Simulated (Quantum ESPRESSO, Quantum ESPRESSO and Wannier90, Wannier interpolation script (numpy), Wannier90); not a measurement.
# ZrC: intrinsic spin Hall effect

How well does ZrC turn a charge current into a spin current?

Main program and level: Quantum ESPRESSO and Wannier90; PBE, plane waves, spinors with spin–orbit coupling; Wannier interpolation.

The database entry behind the starting cell differs from later determinations by our own check (an axis about 0.7 % long against later determinations), so it need not match the best structure at ambient conditions.

## Step 1: The structure

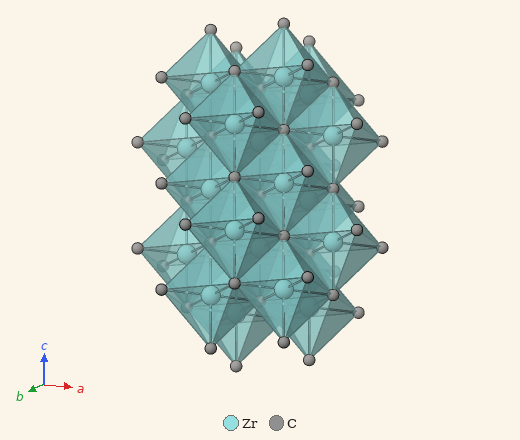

The starting structure, seen from a free direction (zirconium light teal, carbon grey). 1×1×2 cells are drawn. This picture shows the conventional cell, with its axes. Some periodic images of atoms are drawn too.

The cell is taken from the Crystallography Open Database. 

## Step 2: The state with spin–orbit coupling

A spin Hall current needs spin–orbit coupling here, so the states are spinors from the start. The run fixes the density and the energy scale for the windows of the Wannier step.

File scf.in:

```
&control
  calculation = 'scf', prefix = 'w', outdir = './tmp', pseudo_dir = './pseudo'
/
&system
  ibrav = 0, nat = 2, ntyp = 2
  ecutwfc = 70
  occupations = 'smearing', smearing = 'fd', degauss = 0.003675
  nbnd = 37
  noncolin = .true., lspinorb = .true.
/
&electrons
  conv_thr = 1e-09, mixing_beta = 0.4, mixing_mode = 'plain', electron_maxstep = 100
/
CELL_PARAMETERS angstrom
 0.00000000 2.36500000 2.36500000
 2.36500000 0.00000000 2.36500000
 2.36500000 2.36500000 0.00000000
ATOMIC_SPECIES
 Zr 1.0 Zr.upf
 C 1.0 C.upf
ATOMIC_POSITIONS crystal
 Zr 0.50000000 0.50000000 0.50000000
 C 0.00000000 0.00000000 0.00000000
K_POINTS automatic
 8 8 8 0 0 0
```

Started as:

```bash
> OMP_NUM_THREADS=1 mpirun -n 4 pw.x -nk 4 -in scf.in > scf.out
```

The program printed:

```text
[excerpt: banner, timings and solver notes left out]
Program PWSCF v.7.5 starts
     bravais-lattice index     =            0
     lattice parameter (alat)  =       6.3204  a.u.
     unit-cell volume          =     178.5336 (a.u.)^3
     number of atoms/cell      =            2
     number of atomic types    =            2
     number of electrons       =        16.00
     number of Kohn-Sham states=           37
     kinetic-energy cutoff     =      70.0000  Ry
     charge density cutoff     =     280.0000  Ry
     scf convergence threshold =      1.0E-09
     mixing beta               =       0.4000
     number of iterations used =            8  plain     mixing
     Exchange-correlation= PBE
                           (   1   4   3   4   0   0   0)
     Non magnetic calculation with spin-orbit
     celldm(1)=   6.320406  celldm(2)=   0.000000  celldm(3)=   0.000000
     celldm(4)=   0.000000  celldm(5)=   0.000000  celldm(6)=   0.000000
     crystal axes: (cart. coord. in units of alat)
               a(1) = (   0.000000   0.707107   0.707107 )
               a(2) = (   0.707107   0.000000   0.707107 )
               a(3) = (   0.707107   0.707107   0.000000 )
     reciprocal axes: (cart. coord. in units 2 pi/alat)
               b(1) = ( -0.707107  0.707107  0.707107 )
               b(2) = (  0.707107 -0.707107  0.707107 )
               b(3) = (  0.707107  0.707107 -0.707107 )
     PseudoPot. # 1 for Zr read from file:
     ./pseudo/Zr.upf
     Pseudo is Norm-conserving + core correction, Zval = 12.0
     Generated using ONCVPSP code by D. R. Hamann
     PseudoPot. # 2 for C  read from file:
     ./pseudo/C.upf
     Pseudo is Norm-conserving + core correction, Zval =  4.0
     Generated using ONCVPSP code by D. R. Hamann
     atomic species   valence    mass     pseudopotential
     Zr               12.00     1.00000     Zr( 1.00)
     C                 4.00     1.00000     C ( 1.00)
     48 Sym. Ops., with inversion, found
   Cartesian axes
     site n.     atom                  positions (alat units)
         1        Zr     tau(   1) = (   0.7071068   0.7071068   0.7071068  )
         2        C      tau(   2) = (   0.0000000   0.0000000   0.0000000  )
     number of k points=    29  Fermi-Dirac smearing, width (Ry)=  0.0037
                       cart. coord. in units 2pi/alat
        k(    1) = (   0.0000000   0.0000000   0.0000000), wk =   0.0019531
        k(    2) = (   0.0883883   0.0883883  -0.0883883), wk =   0.0156250
[... cut ...]
     5.2889   5.2889  11.5634  11.5634  12.3308  12.3308  12.7485  12.7485
    16.8036  16.8036  18.9052  18.9052  20.0929  20.0929  21.4958  21.4958
    22.3223  22.3223  26.4326  26.4326  27.5391  27.5391  28.7093  28.7093
    31.0346  31.0346  34.3279  34.3279  34.4881
          k = 0.0000-0.3536 0.5303 (  1768 PWs)   bands (ev):
   -33.3804 -33.3804 -12.8029 -12.8029 -11.1878 -11.1878 -10.9467 -10.9467
     5.5056   5.5056  11.0613  11.0613  12.3164  12.3164  12.4712  12.4712
    17.9034  17.9034  18.1505  18.1505  19.9271  19.9271  21.2372  21.2372
    23.1523  23.1523  26.4273  26.4273  27.6152  27.6152  28.1921  28.1921
    31.3661  31.3661  33.4366  33.4366  35.2617
          k =-0.7071 0.1768-0.0000 (  1762 PWs)   bands (ev):
   -33.3715 -33.3715 -12.8250 -12.8250 -11.2001 -11.2001 -10.9814 -10.9814
     4.9008   4.9008  12.4228  12.4228  12.5848  12.5848  13.2163  13.2163
    15.8402  15.8402  19.6345  19.6345  20.1799  20.1799  20.3239  20.3239
    22.2705  22.2705  25.9727  25.9727  26.7595  26.7595  30.1382  30.1382
    32.0364  32.0364  33.9102  33.9136  34.0511
          k =-0.7071 0.3536 0.0000 (  1768 PWs)   bands (ev):
   -33.3714 -33.3714 -12.8195 -12.8195 -11.1704 -11.1704 -11.0307 -11.0307
     5.2577   5.2577  12.0709  12.0709  12.2587  12.2587  12.4014  12.4014
    17.8943  17.8943  17.9109  17.9109  20.1974  20.1974  21.5534  21.5534
    21.5557  21.5557  27.9360  27.9360  27.9885  27.9885  28.0567  28.0567
    30.9947  30.9947  33.9521  33.9617  33.9641
     the Fermi energy is    14.6251 ev
!    total energy              =    -113.41384380 Ry
     estimated scf accuracy    <          3.6E-12 Ry
     smearing contrib. (-TS)   =      -0.00021197 Ry
     internal energy E=F+TS    =    -113.41363183 Ry
     The total energy is F=E-TS. E is the sum of the following terms:
     one-electron contribution =      -8.06139945 Ry
     hartree contribution      =      12.74590409 Ry
     xc contribution           =     -24.32387482 Ry
     ewald contribution        =     -93.77426165 Ry
     convergence has been achieved in  11 iterations
     XML data file, charge density, pseudopotentials, collected wavefunctions
     Called by init_run:
     Called by electrons:
     Called by c_bands:
     Called by *egterg:
     Called by h_psi:
                                        0.00s GPU  (     359 calls)
     General routines
     Parallel routines
=------------------------------------------------------------------------------=
   JOB DONE.
=------------------------------------------------------------------------------=
=------------------------------------------------------------------------------=
   JOB DONE.
=------------------------------------------------------------------------------=
```

It took 17 s on 4 MPI ranks of Arm Neoverse V2, shared host; 69 s of CPU time.

Read from the output:

```
Fermi energy : 14.63 eV
```

The run, held to time reversal, converged; its Fermi energy lies at 14.63 eV on this program's zero.

## Step 3: States along a path

A path that lies mostly off the mesh serves as the test of the interpolation.

File bands.in:

```
&control
  calculation = 'bands', prefix = 'w', outdir = './tmp', pseudo_dir = './pseudo', verbosity = 'low'
/
&system
  ibrav = 0, nat = 2, ntyp = 2
  ecutwfc = 70
  occupations = 'smearing', smearing = 'fd', degauss = 0.003675
  nbnd = 37
  noncolin = .true., lspinorb = .true.
/
&electrons
  conv_thr = 1e-09, mixing_beta = 0.4, mixing_mode = 'plain', electron_maxstep = 100, diago_full_acc = .true.
/
CELL_PARAMETERS angstrom
 0.00000000 2.36500000 2.36500000
 2.36500000 0.00000000 2.36500000
 2.36500000 2.36500000 0.00000000
ATOMIC_SPECIES
 Zr 1.0 Zr.upf
 C 1.0 C.upf
ATOMIC_POSITIONS crystal
 Zr 0.50000000 0.50000000 0.50000000
 C 0.00000000 0.00000000 0.00000000
K_POINTS crystal_b
6
 0.00000000 0.00000000 0.00000000 10
 0.50000000 0.00000000 0.50000000 10
 0.62500000 0.25000000 0.62500000 10
 0.37500000 0.37500000 0.75000000 10
 0.00000000 0.00000000 0.00000000 10
 0.50000000 0.50000000 0.50000000 10
```

Started as:

```bash
> OMP_NUM_THREADS=1 mpirun -n 4 pw.x -nk 4 -in bands.in > bands.out
```

The program printed:

```text
[excerpt: banner, timings and solver notes left out]
[banner, memory and clock lines left out]
     bravais-lattice index     =            0
     lattice parameter (alat)  =       6.3204  a.u.
     unit-cell volume          =     178.5336 (a.u.)^3
     number of atoms/cell      =            2
     number of atomic types    =            2
     number of electrons       =        16.00
     number of Kohn-Sham states=           37
     kinetic-energy cutoff     =      70.0000  Ry
     charge density cutoff     =     280.0000  Ry
     Exchange-correlation= PBE
[...]
29.3357  29.3357  36.1023  36.1023  36.9904
          k = 0.3536 0.3536 0.3536 (  1772 PWs)   bands (ev):
   -33.4022 -33.4022 -12.7965 -12.7965 -11.1875 -11.1875 -10.7397 -10.7397
     6.4067   6.4067   9.4409   9.4409  11.7816  11.7816  11.8020  11.8020
    19.0558  19.0558  19.0657  19.0657  19.8810  19.8810  21.1440  21.1440
    24.5716  24.5716  24.5814  24.5814  27.4702  27.4702  27.6449  27.6449
    29.4871  29.4871  36.7995  36.7995  37.0556
     XML data file, pseudopotentials, collected wavefunctions
                                        0.00s GPU  (     451 calls)
                                        0.00s GPU  (     451 calls)
```

Elapsed: 19 s, on 4 MPI ranks.

## Step 4: Non-self-consistent run

This interface needs every point of a uniform mesh, without symmetry, and many empty states for the outer window.

File nscf.in:

```
&control
  calculation = 'nscf', prefix = 'w', outdir = './tmp', pseudo_dir = './pseudo', verbosity = 'low'
/
&system
  ibrav = 0, nat = 2, ntyp = 2
  ecutwfc = 70
  occupations = 'smearing', smearing = 'fd', degauss = 0.003675
  nbnd = 62
  noncolin = .true., lspinorb = .true.
  nosym = .true., noinv = .true.
/
&electrons
  conv_thr = 1e-09, mixing_beta = 0.4, mixing_mode = 'plain', electron_maxstep = 100, diago_full_acc = .true.
/
CELL_PARAMETERS angstrom
 0.00000000 2.36500000 2.36500000
 2.36500000 0.00000000 2.36500000
 2.36500000 2.36500000 0.00000000
ATOMIC_SPECIES
 Zr 1.0 Zr.upf
 C 1.0 C.upf
ATOMIC_POSITIONS crystal
 Zr 0.50000000 0.50000000 0.50000000
 C 0.00000000 0.00000000 0.00000000
K_POINTS crystal
125
 0.0000000000 0.0000000000 0.0000000000 0.00800000
 0.0000000000 0.0000000000 0.2000000000 0.00800000
 0.0000000000 0.0000000000 0.4000000000 0.00800000
 ... (the rest of the uniform mesh)
```

Started as:

```bash
> OMP_NUM_THREADS=1 mpirun -n 4 pw.x -nk 4 -in nscf.in > nscf.out
```

The program printed:

```text
[excerpt: banner, timings and solver notes left out]
[banner, memory and clock lines left out]
     bravais-lattice index     =            0
     lattice parameter (alat)  =       6.3204  a.u.
     unit-cell volume          =     178.5336 (a.u.)^3
     number of atoms/cell      =            2
     number of atomic types    =            2
     number of electrons       =        16.00
     number of Kohn-Sham states=           62
     kinetic-energy cutoff     =      70.0000  Ry
     charge density cutoff     =     280.0000  Ry
[...]
Dense  grid:    14163 G-vectors     FFT dimensions: (  36,  36,  36)
     The potential is recalculated from file :
     ./tmp/w.save/charge-density
     Starting wfcs are   28 randomized atomic wfcs +   34 random wfcs
     Band Structure Calculation
     End of band structure calculation
     Number of k-points >= 100: set verbosity='high' to print the bands.
     the Fermi energy is    14.5568 ev
     (compare with:    14.6251 eV, computed in scf)
     XML data file, pseudopotentials, collected wavefunctions
                                        0.00s GPU  (    1150 calls)
                                        0.00s GPU  (    1150 calls)
```

Wall time 85 s (4 MPI ranks); 5.6 min of CPU time.

## Step 5: Overlaps, projections and spin matrices

Overlaps between neighbouring points give spreads and the position operator; the spin matrices serve the spin current.

File pw2wan.in:

```
&inputpp
  outdir = './tmp', prefix = 'w', seedname = 'w'
  write_mmn = .true., write_amn = .true., write_spn = .true., spn_formatted = .true.
/
```

Started as:

```bash
> OMP_NUM_THREADS=1 mpirun -n 4 pw2wannier90.x -in pw2wan.in > pw2wannier90.out
```

The program printed:

```text
[excerpt: banner, timings and solver notes left out]
[banner, memory and clock lines left out]
     Reading nscf_save data
     ./tmp/w.save/
     IMPORTANT: XC functional enforced from input :
     Exchange-correlation= PBE
                           (   1   4   3   4   0   0   0)
     Any further DFT definition will be discarded
     Please, verify this is what you really want
     Reading collected, re-writing distributed wavefunctions
      Spin CASE ( non-collinear )
  Wannier mode is: standalone
  -----------------
  *** Reading nnkp
  -----------------
[...]
0.707107    0.707107    0.707107  1  1  1    1.000000
[... cut ...]
  *** Compute  A projections
  Number of local k points =      125
  AMN calculated
  ---------------
  *** Compute  M
  ---------------
  Number of local k points =      125
  MMN calculated
  ------------------
  *** Compute  Spin
  ------------------
  Number of local k points =      125
  SPIN calculated
  *** Orbital terms are not computed
  *** SHC terms are not computed
  ----------------
  *** Write bands
  ----------------
  *** Plot info is not printed
  *** Parity info is not printed
  ------------
  *** Stop pp
  ------------
     Internal routines:
     Internal routines:
```

It took 24 s on 4 MPI ranks.

## Step 6: Wannier90

The subspace is chosen for smoothness across the zone with the frozen states kept; with no localisation steps the functions are the projections of the trial orbitals on that subspace.

File w.win:

```
num_wann = 26
num_bands = 54
exclude_bands = 1-8
dis_win_max = 52.64
dis_froz_max = 17.63
dis_num_iter = 100
dis_conv_tol = 1e-7
dis_mix_ratio = 0.8
num_iter = 0
conv_tol = 1e-6
conv_window = 4
num_print_cycles = 50
guiding_centres = true
spinors = true
spn_formatted = true
write_u_matrices = true
begin projections
f=0.500000,0.500000,0.500000:s;p;d
f=0.000000,0.000000,0.000000:s;p
end projections
begin unit_cell_cart
ang
 0.00000000 2.36500000 2.36500000
 2.36500000 0.00000000 2.36500000
 2.36500000 2.36500000 0.00000000
end unit_cell_cart
begin atoms_frac
Zr 0.50000000 0.50000000 0.50000000
C 0.00000000 0.00000000 0.00000000
end atoms_frac
mp_grid = 5 5 5
begin kpoints
 0.0000000000 0.0000000000 0.0000000000
 0.0000000000 0.0000000000 0.2000000000
 0.0000000000 0.0000000000 0.4000000000
 ... (the rest of the uniform mesh)
end kpoints
```

Started as:

```bash
> OMP_NUM_THREADS=1 mpirun -n 4 wannier90.x w > wannier90.out
```

The program printed:

```text
[excerpt: banners, tables of k-points and intermediate centres left out]
                                    SYSTEM
                                    ------
                              Lattice Vectors (Ang)
                    a_1     0.000000   2.365000   2.365000
                    a_2     2.365000   0.000000   2.365000
                    a_3     2.365000   2.365000   0.000000
                   Unit Cell Volume:      26.45595  (Ang^3)
                        Reciprocal-Space Vectors (Ang^-1)
                    b_1    -1.328369   1.328369   1.328369
                    b_2     1.328369  -1.328369   1.328369
                    b_3     1.328369   1.328369  -1.328369
 *----------------------------------------------------------------------------*
 |   Site       Fractional Coordinate          Cartesian Coordinate (Ang)     |
 +----------------------------------------------------------------------------+
 | zr   1   0.50000   0.50000   0.50000   |    2.36500   2.36500   2.36500    |
 | c    1   0.00000   0.00000   0.00000   |    0.00000   0.00000   0.00000    |
 *----------------------------------------------------------------------------*
                                ------------
                                K-POINT GRID
[... cut ...]
  WF centre and spread    8  (  2.365000,  2.365000,  2.365000 )     2.56738438
  WF centre and spread    9  (  2.365000,  2.365000,  2.365000 )     1.01216496
  WF centre and spread   10  (  2.365000,  2.365000,  2.365000 )     1.01216496
  WF centre and spread   11  (  2.365000,  2.365000,  2.365000 )     1.39855007
  WF centre and spread   12  (  2.365000,  2.365000,  2.365000 )     1.39855007
  WF centre and spread   13  (  2.365000,  2.365000,  2.365000 )     1.39855007
  WF centre and spread   14  (  2.365000,  2.365000,  2.365000 )     1.39855007
  WF centre and spread   15  (  2.365000,  2.365000,  2.365000 )     1.01216497
  WF centre and spread   16  (  2.365000,  2.365000,  2.365000 )     1.01216497
  WF centre and spread   17  (  2.365000,  2.365000,  2.365000 )     1.39855018
  WF centre and spread   18  (  2.365000,  2.365000,  2.365000 )     1.39855018
  WF centre and spread   19  ( -0.000000,  0.000000, -0.000000 )     0.77102675
  WF centre and spread   20  ( -0.000000, -0.000000, -0.000000 )     0.77102675
  WF centre and spread   21  (  0.000000, -0.000000, -0.000000 )     0.74013441
  WF centre and spread   22  ( -0.000000,  0.000000, -0.000000 )     0.74013441
  WF centre and spread   23  ( -0.000000,  0.000000,  0.000000 )     0.74013442
  WF centre and spread   24  ( -0.000000, -0.000000, -0.000000 )     0.74013442
  WF centre and spread   25  ( -0.000000,  0.000000, -0.000000 )     0.74013442
  WF centre and spread   26  ( -0.000000, -0.000000,  0.000000 )     0.74013442
  Sum of centres and spreads ( 42.570000, 42.570000, 42.570000 )    38.64195569
         Spreads (Ang^2)       Omega I      =    22.079411082
        ================       Omega D      =     0.000110817
                               Omega OD     =    16.562433786
    Final Spread (Ang^2)       Omega Total  =    38.641955685
 Writing checkpoint file w.chk... done
 *---------------------------------------------------------------------------*
 |                               PLOTTING                                    |
 *---------------------------------------------------------------------------*
 *===========================================================================*
 *===========================================================================*
 All done: wannier90 exiting
```

Wannier90's subspace iteration was stopped at its cap, which is common practice; the check of the interpolation is the first test of the model.

This step gave:

* gauge-invariant spread: 22.08 Å²
* diagonal spread: 1.11e-4 Å²
* off-diagonal spread: 16.56 Å²
* total spread: 38.64 Å²

[end of part 1 of 2]

[Logs and program files are shortened in this print: banners, set-up blocks, solver, clock and traceback lines can be left out without a mark of their own.]

[Logs are printed without paths, hosts, clocks, repeated set-up lines and the standing remarks that a program may print on its own settings, such as how far it seeks lower states.]

[Hosts, paths, dates, database ids (printed as entryN), source tags and the programs' standing remarks are cut or masked in the printed files.]

[Where a cell is said to come from a database of computed structures, the database is the Materials Project.]

[Lattice constants of own cells that a recipe calls measured were typed without a cited source.]
